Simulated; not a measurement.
**SiC (F-43m): V_C, q = −2**

Wanted: the geometry of V_C at charge −2 in SiC (F-43m), and the states that it brings. We take a cell of 54 host atoms with 1 C taken out.

Main program and level: unnamed code; plane-wave PAW DFT, r2SCAN; relaxation and single points of a defect supercell at fixed charge in a uniform background.

## Step 1: Set-up

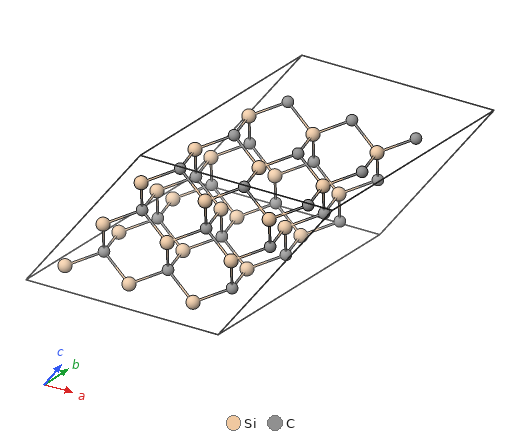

The starting structure, seen from a free direction (silicon light orange, carbon grey).

The cell holds 53 atoms: 27 Si and 26 C. Its edges and angles: a = 9.242 Å, b = 9.242 Å, c = 9.242 Å, α = 60.0°, β = 60.0°, γ = 60.0°. It derives from SiC (space group F-43m). Nearest the centre at fractional (0.417, 0.417, 0.417): Si28 at 1.89 Å, Si32 at 1.89 Å, Si44 at 1.89 Å, Si27 at 1.89 Å, C33 at 3.08 Å, C45 at 3.08 Å, C29 at 3.08 Å, C16 at 3.08 Å. The cell carries charge −2.

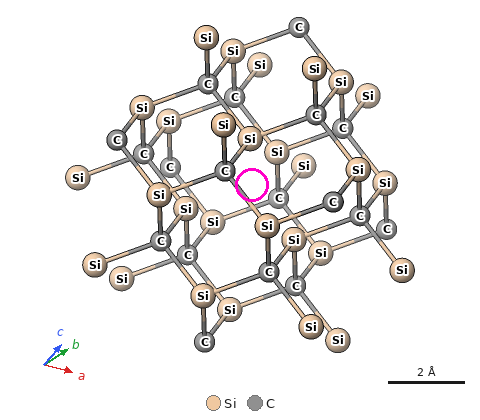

The atoms within 5 Å of the centre. A ring marks the centre wherever it is empty.

The host's dielectric constants go in as inputs: 7.01 for the electrons alone, 10.34 with the ions, computed on the host (DFPT, PBEsol, on the LDA cell), and a cell off the functional's own equilibrium shifts the ionic part.

The cell's shortest repeat is 9.2 Å.

## Step 2: Geometry, r2SCAN

Each atom starts 0.05 Å or so off its site in a random direction: a symmetric start keeps its symmetry, and would miss off-centre moves and Jahn–Teller distortions. Forces are taken on a 2×2×2 shifted mesh. The cell holds 2 electrons more than the neutral one, with a uniform background that keeps it neutral on the whole.

The input, qm2.relax/input.yaml:

```yaml
crystal:
  lattice:
    - [0.0, 6.53484224, 6.53484224]
    - [6.53484224, 0.0, 6.53484224]
    - [6.53484224, 6.53484224, 0.0]
  atoms:
    - { symbol: Si, position: [0.0, 0.0, 0.0] }
    - { symbol: C, position: [0.08333333, 0.08333333, 0.08333333] }
    - { symbol: Si, position: [0.0, 0.0, 0.33333333] }
    - { symbol: C, position: [0.08333333, 0.08333333, 0.41666667] }
    - { symbol: Si, position: [0.0, 0.0, 0.66666667] }
    - { symbol: C, position: [0.08333333, 0.08333333, 0.75] }
    - { symbol: Si, position: [0.0, 0.33333333, 0.0] }
    - { symbol: C, position: [0.08333333, 0.41666667, 0.08333333] }
    - { symbol: Si, position: [0.0, 0.33333333, 0.33333333] }
    - { symbol: C, position: [0.08333333, 0.41666667, 0.41666667] }
    - { symbol: Si, position: [0.0, 0.33333333, 0.66666667] }
    - { symbol: C, position: [0.08333333, 0.41666667, 0.75] }
    - { symbol: Si, position: [0.0, 0.66666667, 0.0] }
    - { symbol: C, position: [0.08333333, 0.75, 0.08333333] }
    - { symbol: Si, position: [0.0, 0.66666667, 0.33333333] }
    - { symbol: C, position: [0.08333333, 0.75, 0.41666667] }
    - { symbol: Si, position: [0.0, 0.66666667, 0.66666667] }
    - { symbol: C, position: [0.08333333, 0.75, 0.75] }
    - { symbol: Si, position: [0.33333333, 0.0, 0.0] }
    - { symbol: C, position: [0.41666667, 0.08333333, 0.08333333] }
    - { symbol: Si, position: [0.33333333, 0.0, 0.33333333] }
    - { symbol: C, position: [0.41666667, 0.08333333, 0.41666667] }
    - { symbol: Si, position: [0.33333333, 0.0, 0.66666667] }
    - { symbol: C, position: [0.41666667, 0.08333333, 0.75] }
    - { symbol: Si, position: [0.33333333, 0.33333333, 0.0] }
    - { symbol: C, position: [0.41666667, 0.41666667, 0.08333333] }
    - { symbol: Si, position: [0.33333333, 0.33333333, 0.33333333] }
    - { symbol: Si, position: [0.33333333, 0.33333333, 0.66666667] }
    - { symbol: C, position: [0.41666667, 0.41666667, 0.75] }
    - { symbol: Si, position: [0.33333333, 0.66666667, 0.0] }
    - { symbol: C, position: [0.41666667, 0.75, 0.08333333] }
    - { symbol: Si, position: [0.33333333, 0.66666667, 0.33333333] }
    - { symbol: C, position: [0.41666667, 0.75, 0.41666667] }
    - { symbol: Si, position: [0.33333333, 0.66666667, 0.66666667] }
    - { symbol: C, position: [0.41666667, 0.75, 0.75] }
    - { symbol: Si, position: [0.66666667, 0.0, 0.0] }
    - { symbol: C, position: [0.75, 0.08333333, 0.08333333] }
    - { symbol: Si, position: [0.66666667, 0.0, 0.33333333] }
    - { symbol: C, position: [0.75, 0.08333333, 0.41666667] }
    - { symbol: Si, position: [0.66666667, 0.0, 0.66666667] }
    - { symbol: C, position: [0.75, 0.08333333, 0.75] }
    - { symbol: Si, position: [0.66666667, 0.33333333, 0.0] }
    - { symbol: C, position: [0.75, 0.41666667, 0.08333333] }
    - { symbol: Si, position: [0.66666667, 0.33333333, 0.33333333] }
    - { symbol: C, position: [0.75, 0.41666667, 0.41666667] }
    - { symbol: Si, position: [0.66666667, 0.33333333, 0.66666667] }
    - { symbol: C, position: [0.75, 0.41666667, 0.75] }
    - { symbol: Si, position: [0.66666667, 0.66666667, 0.0] }
    - { symbol: C, position: [0.75, 0.75, 0.08333333] }
    - { symbol: Si, position: [0.66666667, 0.66666667, 0.33333333] }
    - { symbol: C, position: [0.75, 0.75, 0.41666667] }
    - { symbol: Si, position: [0.66666667, 0.66666667, 0.66666667] }
    - { symbol: C, position: [0.75, 0.75, 0.75] }
  host:
    repeats: [3, 3, 3]
    atoms:
      - { symbol: Si, position: [0.0, 0.0, 0.0] }
      - { symbol: C, position: [0.25, 0.25, 0.25] }
total_charge: -2
basis:
  ecutwfc: 500
  xc_grid: 2
hamiltonian:
  xc: r2scan
kpoints:
  mp_grid: { grid: [2, 2, 2], shift: [0.5, 0.5, 0.5] }
scf:
  occupations: { method: fixed }
  max_iter: 100
output:
  forces: true
  charged_corrections:
    epsilon: 7.01
    static_epsilon: 10.34
    defect_position: [0.416667, 0.416667, 0.416667]
relax:
  f_tol: 0.02
  max_steps: 80
  random_displacement: { amplitude: 0.05, seed: 210 }
checkpoint:
  write: "../qm2.relax.run"
  compress: false
  write_wavefunctions: true
  write_every: 100000
```

Run with:

```sh
$ dft run input.yaml --threads 4 --pin off --max-ram 7536MiB --backend cpu --events-out ev --progress --plain --runs-dir out
```

Numbers of over 12 decimals in the logs are rounded to 6 here.

The program printed:

```text
[... repeated set-up lines and file paths are left out, and long positions are rounded to six places ...]
Engine: dft, aarch64-unknown-linux-gnu
Pseudopotentials: kind: paw
Pseudopotential: Si, paw, valence charge 4, recommended cutoff 500 eV (meta_gga), Si.paw
Pseudopotential: C, paw, valence charge 4, recommended cutoff 500 eV (meta_gga), C.paw
Functional definition: r2SCAN
  parameter k0 = 0.174
  parameter k1 = 0.065
  parameter a1 = 4.9479
  exchange = r2scan_x(k0 = k0, k1 = k1, a1 = a1)
  correlation = r2scan_c
Crystal: 53 atoms, lattice volume = 558.130 Å³
Basis set: ecut = 500 eV, 14163 PW (Γ), exchange–correlation on 144×144×144 points (8 copies of the dense FFT grid, shifted against one another)
Bands: 160, of which v1, the nominal top of the filled ones, is band 107 counted from 1 (106 counted from 0)
Symmetry: 1 space group operations
k-points: 4 of 8 (time reversal used)
Non-local potential: Si, projectors of the file, l = 0: 2, l = 1: 2, l = 2: 2
Non-local potential: C, projectors of the file, l = 0: 2, l = 1: 2, l = 2: 1
PAW form: soft (Blöchl's): semilocal exchange-correlation on the pseudo side does not see the compensation charge
PAW frozen core: Si, regenerated for the run's functional (the file was generated under x = pbe(κ = 0.804, μ = 0.219515), c = pbe(β = 0.066725))
PAW frozen core: C, regenerated for the run's functional (the file was generated under x = pbe(κ = 0.804, μ = 0.219515), c = pbe(β = 0.066725))
PAW one-centre angular grid: Si, 302 points (default); XC on 160 Gauss nodes
PAW one-centre angular grid: C, 302 points (default); XC on 239 of its mesh's 2573 points in the sphere
Initial density: superposition of atomic densities (neutral atoms scaled as one to the charged cell's electrons: chi_scale 0, normalization atom), corrected by the library's trained network
Initial wavefunctions: pseudopotential atomic-orbital guess
Functional: x = r2scan, c = r2scan; τ floored in thin density (d = 2e-4 eV/Å³)
SCF iter   1: F=—  HF=-23784.035833 eV  |F-HF|=—  |Δ(HF+E_count)|=         —  Δρ=1.26e-2  dr2=3.18e0  dr2_τ=4.74e0  ethr=1.77e-3  ⟨swp⟩=5.0  Hψ=2269  notcnv=0  defer=204
preconditioner: auto → Resta (q_TF=auto, 2.325 Å⁻¹)  ε∞=4.3  [insulator: Δε(μ)=0.026 eV  Ē_g=12.603 eV  n_scr=112 (ndim 8)  ℏωp=23.0 eV  f_vac=0.000  ε∞_Penn≈4.3]
SCF iter   2: F=—  HF=-23784.707700 eV  |F-HF|=—  |Δ(HF+E_count)|=   6.72e-1  Δρ=5.15e-3  dr2=1.71e-1  dr2_τ=1.36e-2  ethr=1.48e-3  ⟨swp⟩=3.5  Hψ=1008  notcnv=0  defer=202
SCF iter   3: F=—  HF=-23784.711070 eV  |F-HF|=—  |Δ(HF+E_count)|=   3.37e-3  Δρ=2.89e-3  dr2=4.37e-2  dr2_τ=8.82e-4  ethr=8.01e-5  ⟨swp⟩=3.0  Hψ=785  notcnv=0  defer=204
SCF iter   4: F=—  HF=-23784.708866 eV  |F-HF|=—  |Δ(HF+E_count)|=   2.20e-3  Δρ=1.42e-3  dr2=1.27e-2  dr2_τ=3.48e-4  ethr=2.04e-5  ⟨swp⟩=3.0  Hψ=889  notcnv=0  defer=204
SCF iter   5: F=—  HF=-23784.706554 eV  |F-HF|=—  |Δ(HF+E_count)|=   2.31e-3  Δρ=2.84e-4  dr2=6.35e-4  dr2_τ=7.41e-6  ethr=5.93e-6  ⟨swp⟩=2.5  Hψ=783  notcnv=0  defer=204
SCF iter   6: F=—  HF=-23784.706336 eV  |F-HF|=—  |Δ(HF+E_count)|=   2.18e-4  Δρ=6.91e-5  dr2=4.56e-5  dr2_τ=1.37e-6  ethr=2.97e-7  ⟨swp⟩=2.5  Hψ=1014  notcnv=0  defer=203
SCF iter   7: F=-23784.706337 eV  HF=-23784.706341 eV  |F-HF|=4.05e-6  |Δ(HF+E_count)|=   5.72e-6  Δρ=2.13e-5  dr2=6.35e-6  dr2_τ=2.76e-7  ethr=4.67e-9  ⟨swp⟩=4.2  Hψ=1885  notcnv=0
SCF 1 converged in 7 iterations: F = -23784.706337 eV  dr2 = 6.35e-6
  greatest PAW one-centre occupation: 0.670 electrons in one spin orbital (limit 2), on the C atom at site 42 (counted from 0), in its partial waves of l = 0
relax step   1: F+E_penalty+E_count = -23784.70633730 eV  Δ(F+E_penalty+E_count) = +0.000e0 eV  max|allowed force component| = 1.960e0 eV/Å  Δτ_max = 0.0000 Å  (7 SCF iters, dr2 threshold 1.00e-5 eV, accepted)
[... the SCF cycles and remarks between the steps are left out from here to the last step ...]
relax step   2: F+E_penalty+E_count = -23785.97645534 eV  Δ(F+E_penalty+E_count) = -1.270e0 eV  max|allowed force component| = 1.116e0 eV/Å  Δτ_max = 0.0908 Å  (6 SCF iters, dr2 threshold 1.00e-4 eV, accepted)
relax step   3: F+E_penalty+E_count = -23786.42295142 eV  Δ(F+E_penalty+E_count) = -4.465e-1 eV  max|allowed force component| = 3.410e-1 eV/Å  Δτ_max = 0.0735 Å  (6 SCF iters, dr2 threshold 7.78e-5 eV, accepted)
relax step   4: F+E_penalty+E_count = -23786.47959091 eV  Δ(F+E_penalty+E_count) = -5.664e-2 eV  max|allowed force component| = 3.199e-1 eV/Å  Δτ_max = 0.0368 Å  (5 SCF iters, dr2 threshold 1.09e-5 eV, accepted)
relax step   5: F+E_penalty+E_count = -23786.51812790 eV  Δ(F+E_penalty+E_count) = -3.854e-2 eV  max|allowed force component| = 2.682e-1 eV/Å  Δτ_max = 0.0719 Å  (5 SCF iters, dr2 threshold 9.55e-6 eV, accepted)
relax step   6: F+E_penalty+E_count = -23786.54455556 eV  Δ(F+E_penalty+E_count) = -2.643e-2 eV  max|allowed force component| = 3.282e-1 eV/Å  Δτ_max = 0.0724 Å  (5 SCF iters, dr2 threshold 5.06e-5 eV, accepted)
relax step   7: F+E_penalty+E_count = -23786.58405181 eV  Δ(F+E_penalty+E_count) = -3.950e-2 eV  max|allowed force component| = 3.496e-1 eV/Å  Δτ_max = 0.0579 Å  (5 SCF iters, dr2 threshold 7.57e-5 eV, accepted)
relax step   8: F+E_penalty+E_count = -23786.62438123 eV  Δ(F+E_penalty+E_count) = -4.033e-2 eV  max|allowed force component| = 2.929e-1 eV/Å  Δτ_max = 0.0731 Å  (5 SCF iters, dr2 threshold 1.00e-4 eV, accepted)
relax step   9: F+E_penalty+E_count = -23786.69701579 eV  Δ(F+E_penalty+E_count) = -7.263e-2 eV  max|allowed force component| = 4.723e-1 eV/Å  Δτ_max = 0.2000 Å  (6 SCF iters, dr2 threshold 6.03e-5 eV, accepted)
relax step  10: F+E_penalty+E_count = -23786.60934399 eV  Δ(F+E_penalty+E_count) = +8.767e-2 eV  max|allowed force component| = 1.092e0 eV/Å  Δτ_max = 0.1952 Å  (6 SCF iters, dr2 threshold 1.00e-4 eV, rejected (line search))
relax step  11: F+E_penalty+E_count = -23786.79505839 eV  Δ(F+E_penalty+E_count) = -9.804e-2 eV  max|allowed force component| = 1.320e-1 eV/Å  Δτ_max = 0.0976 Å  (7 SCF iters, accepted)
relax step  12: F+E_penalty+E_count = -23786.80519058 eV  Δ(F+E_penalty+E_count) = -1.013e-2 eV  max|allowed force component| = 5.507e-2 eV/Å  Δτ_max = 0.0330 Å  (5 SCF iters, dr2 threshold 1.36e-6 eV, accepted)
SCF iter   1: F=—  HF=-23786.806333 eV  |F-HF|=—  |Δ(HF+E_count)|=         —  Δρ=3.85e-4  dr2=8.69e-4  dr2_τ=5.69e-4  ethr=5.02e-6  ⟨swp⟩=5.0  Hψ=1255  notcnv=0  defer=204
SCF iter   2: F=—  HF=-23786.806336 eV  |F-HF|=—  |Δ(HF+E_count)|=   2.71e-6  Δρ=2.07e-4  dr2=2.15e-4  dr2_τ=1.90e-6  ethr=4.06e-7  ⟨swp⟩=2.8  Hψ=999  notcnv=0  defer=204
SCF iter   3: F=—  HF=-23786.806309 eV  |F-HF|=—  |Δ(HF+E_count)|=   2.63e-5  Δρ=3.52e-5  dr2=5.51e-6  dr2_τ=5.31e-7  ethr=1.01e-7  ⟨swp⟩=2.0  Hψ=780  notcnv=0  defer=184
SCF iter   4: F=—  HF=-23786.806076 eV  |F-HF|=—  |Δ(HF+E_count)|=   2.33e-4  Δρ=9.05e-6  dr2=3.75e-7  dr2_τ=3.06e-8  ethr=2.57e-9  ⟨swp⟩=2.0  Hψ=862  notcnv=0  defer=184
SCF iter   5: F=-23786.806077 eV  HF=-23786.806077 eV  |F-HF|=1.55e-8  |Δ(HF+E_count)|=   1.82e-7  Δρ=2.49e-6  dr2=3.92e-8  dr2_τ=6.26e-9  ethr=4.67e-11  ⟨swp⟩=4.0  Hψ=1937  notcnv=0
SCF 13 converged in 5 iterations: F = -23786.806077 eV  dr2 = 3.92e-8
relax step  13: F+E_penalty+E_count = -23786.80607655 eV  Δ(F+E_penalty+E_count) = -8.860e-4 eV  max|allowed force component| = 1.329e-2 eV/Å  Δτ_max = 0.0090 Å  (5 SCF iters, accepted)
NSCF: frozen V_eff on 4 k-points
the band table was solved once a step of the walk had ended and its energy, with any forces and stress, was formed, with the checks that follow a solve (3617 applications of the Hamiltonian). They found nothing against the state; [...]
iter 1 solved again at ethr=1.84e-11 eV; its pass at ethr=3.10e-3 eV (dr2=3.93e-8 eV) is discarded
SCF iter   1: F=—  HF=-23786.806077 eV  |F-HF|=—  |Δ(HF+E_count)|=         —  Δρ=2.49e-6  dr2=3.92e-8  dr2_τ=6.25e-9  ethr=1.84e-11  ⟨swp⟩=1.0  Hψ=1776  notcnv=0
SCF iter   2: F=-23786.806077 eV  HF=-23786.806077 eV  |F-HF|=2.77e-9  |Δ(HF+E_count)|=   2.12e-9  Δρ=1.01e-6  dr2=4.91e-9  dr2_τ=5.51e-10  ethr=1.83e-11  ⟨swp⟩=3.0  Hψ=1503  notcnv=0
SCF 14 converged in 2 iterations: F = -23786.806077 eV  dr2 = 4.91e-9
NSCF: frozen V_eff on 4 k-points
the band table was solved once a step of the walk had ended and its energy, with any forces and stress, was formed, with the checks that follow a solve (2348 applications of the Hamiltonian). They found nothing against the state; [...]
SCF converged after 2 iterations
Free energy (F): -23786.806077 eV
Harris-Foulkes:  -23786.806077 eV  (|F-HF|=2.77e-9)
Internal energy: -23786.806077 eV  (E = F + TS)
E sigma→0 (E₀):  -23786.806077 eV
Fermi energy:    11.077037 eV
--- Per-component energies (eV) ---
  E_band       = 675.092698
  E_kinetic    = 3603.554859
  E_local      = -2770.176487  (includes V_loc(G=0)·N_el)
  E_nonlocal   = 1341.322216
  E_hartree    = 876.409585
  E_xc         = -2704.888236
  E_vxc        = -3160.734082  (∫ρ·V_xc dr)
  E_paw        = -16647.429418  (= ΣΔE_a)
  E_vpaw       = -240.286146  (= ΣTr[D̂ρ^β])
  E_aug_tail   = 0.000218  (compensation charges beyond the density's cutoff)
  E_vtau       = 148.593107  (kinetic-family band-sum trace: ∫τ·v_τ [+ j·A + Jᵃ·Aᵃ] dr)
  E_ewald      = -7482.891006
  E_core_change = -2.707808  (= ΣΔE_core)
  E_smearing   = -0.000000  (= −TS)
  E_closure    = 0.000000  (closes the sum)
  E_deformation_potential = -35.742846  (in the stress; not in F)
  Σ components = -23786.806077   (vs F -23786.806077, Δ=0.00e0)
--- Forces (eV/Å), atoms counted from 1 ---
  atom   1  Si    -0.00333746     0.00040445    -0.00088756
  atom   2  C      0.00283376    -0.00144866     0.00244626
  [... 9 atoms left out ...]
  atom  12  C     -0.00639998     0.00179917     0.00365507
  [... 13 atoms left out ...]
  atom  26  C      0.00165298     0.00363202     0.01223986
  atom  27  Si     0.01324785    -0.01297060    -0.00056483
  atom  28  Si     0.00608089    -0.00330838    -0.00548247
  atom  29  C     -0.00387561     0.00338058     0.00413989
  [... 1 atom left out ...]
  atom  31  C      0.00144251     0.00055626    -0.00288622
  atom  32  Si     0.00077791    -0.00010251    -0.00438353
  atom  33  C     -0.00444527     0.00213658     0.00207717
  [... 10 atoms left out ...]
  atom  44  Si    -0.00796062    -0.01086629     0.00278793
  atom  45  C      0.00201127    -0.00367000    -0.00276797
  [... 8 atoms left out ...]
  max |Σ_I F_I| component: 2.06e-3 eV/Å
--- Charged-cell corrections in eV (Makov–Payne, q = -2.000 e, ε = 10.340) ---
  F (periodic)     = -23786.806077  (uncorrected; the corrections below are reported, never added to it)
  E_corr1          = +0.977063  (monopole, q²α_M/2εL)
  F Makov-Payne    = -23785.829014  (F + E_corr1; no measured alignment; for a localised charge, not one spread in a band: unchecked)
  no potential alignment in this run, which stands beside a crystal: run the host's input off dft write-host-input, and read the two finished runs by dft place-levels (neither reads a slab, a wire or a sheet, whose cell leaves a vacuum)
--- Band table (eV) ---
  k-point 0: bands = ["-6.8128", "-5.7150", "-5.0708", "-5.0622", [... 152 left out ...] "17.7059", "17.7501", "17.9002", "18.0901"]
  k-point 1: bands = ["-6.4651", "-6.0704", "-5.7028", "-5.3474", [... 152 left out ...] "17.7616", "17.7935", "17.8779", "17.9407"]
  [... further k-points left out ...]
--- Relaxed structure (13 steps of the walk, 12 accepted, 0 SCFs on fresh bases) ---
  F+E_penalty+E_count = -23786.80607655 eV   max|allowed force component| = 1.329e-2 eV/Å
  atoms:
    - { symbol: Si, position: [-0.000896, -0.000243, 0.000498] }
    - { symbol: C, position: [0.080008, 0.083999, 0.084795] }
    [... 9 atoms left out ...]
    - { symbol: C, position: [0.092008, 0.413301, 0.746539] }
    [... 13 atoms left out ...]
    - { symbol: C, position: [0.417084, 0.416542, 0.076891] }
    - { symbol: Si, position: [0.354041, 0.325740, 0.326564] }
    - { symbol: Si, position: [0.354665, 0.324981, 0.659859] }
    - { symbol: C, position: [0.417191, 0.416157, 0.755821] }
    [... 1 atom left out ...]
    - { symbol: C, position: [0.417309, 0.755225, 0.076517] }
    - { symbol: Si, position: [0.354630, 0.659156, 0.325686] }
    - { symbol: C, position: [0.417221, 0.755049, 0.416896] }
    [... 10 atoms left out ...]
    - { symbol: Si, position: [0.581700, 0.361264, 0.362132] }
    - { symbol: C, position: [0.741957, 0.419072, 0.419834] }
    [... 8 atoms left out ...]
```

The job ended after 4.3 min (4 threads of Arm Neoverse V1, shared host; peak memory 2.7 GiB; 17 min of CPU time).

The steps of the relaxation:

```
step  energy less that of the first step (eV)  largest force component (eV/Å)
   1                                   0.0000                          1.9604
   2                                  -1.2701                          1.1158
   3                                  -1.7166                          0.3410
   4                                  -1.7733                          0.3199
   5                                  -1.8118                          0.2682
   6                                  -1.8382                          0.3282
   7                                  -1.8777                          0.3496
   8                                  -1.9180                          0.2929
   9                                  -1.9907                          0.4723
  10                                  -1.9030                          1.0917
  11                                  -2.0887                          0.1320
  12                                  -2.0989                          0.0551
  13                                  -2.0997                          0.0133
```

Relaxation step 10 was tried and not accepted.

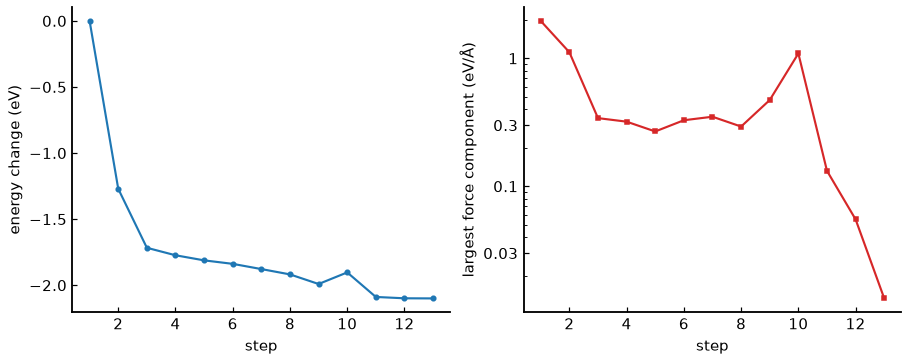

Energy and largest force along the relaxation.

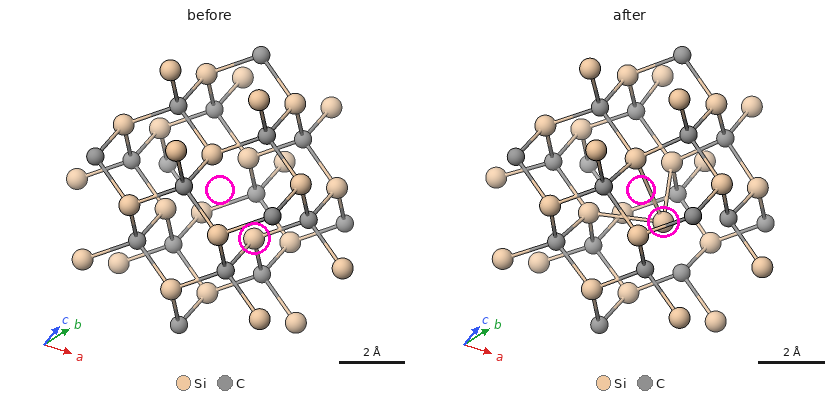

Before and after: the atoms that start within 5 Å of the centre. Si44, which moves most, is ringed if it is among them. A ring with no atom in it marks the empty centre.

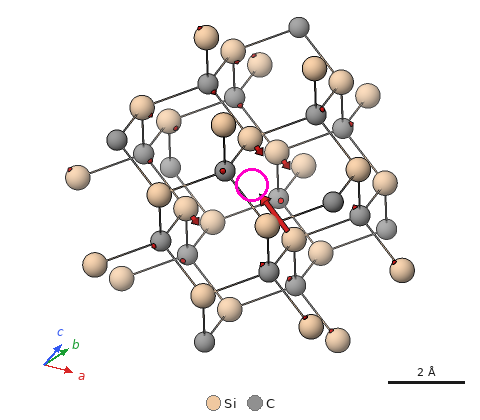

Displacements in the relaxation from the typed sites near the centre, exaggerated, the mean shift taken out; the longest in the cell stands for 0.64 Å. A ring marks the centre wherever it is empty.

The atoms that moved most (Å, from the sites as typed, ahead of the random displacement, the mean shift of all atoms taken out):

| atom | dx | dy | dz | length |
| --- | --- | --- | --- | --- |
| Si44 | 0.374 | -0.367 | -0.368 | 0.640 |
| Si28 | -0.096 | 0.095 | 0.090 | 0.162 |
| Si32 | -0.096 | 0.089 | 0.095 | 0.162 |
| Si27 | -0.090 | 0.091 | 0.091 | 0.157 |
| C16 | -0.042 | 0.041 | 0.034 | 0.067 |
| C12 | -0.041 | 0.034 | 0.040 | 0.067 |
| C10 | -0.033 | 0.039 | 0.038 | 0.064 |
| C45 | 0.040 | -0.032 | -0.032 | 0.060 |

The largest force component ends at 0.0133 eV/Å, within the tolerance of 0.02 eV/Å. The energy fell by 2.10 eV, counted from the randomly displaced start.

The atoms nearest to the centre after the run:

| atom | distance (Å) |
| --- | --- |
| Si44 | 1.245 |
| Si32 | 1.836 |
| Si28 | 1.841 |
| Si27 | 1.845 |
| C16 | 3.020 |
| C12 | 3.025 |
| C10 | 3.030 |
| C45 | 3.032 |
| C43 | 3.038 |
| C39 | 3.041 |

Among the atoms that came to bonding distance: Si27–Si44 2.48 Å (from 3.08); Si28–Si44 2.47 Å (from 3.08); Si32–Si44 2.47 Å (from 3.08).

(Part 1 of 2 ends here.)

[Logs are printed without paths, hosts, clocks, repeated set-up lines and the standing remarks that a program may print on its own settings, such as how far it seeks lower states.]

[Hosts, paths, dates, database ids (printed as entryN), source tags and the programs' standing remarks are cut or masked in the printed files.]

[A defect's name tells the site on which it was built; relaxed atoms can leave that site.]

[For some hosts the program warned that the k-mesh of the response run may be too coarse for force constants and the static dielectric constant; such warnings are not shown here.]
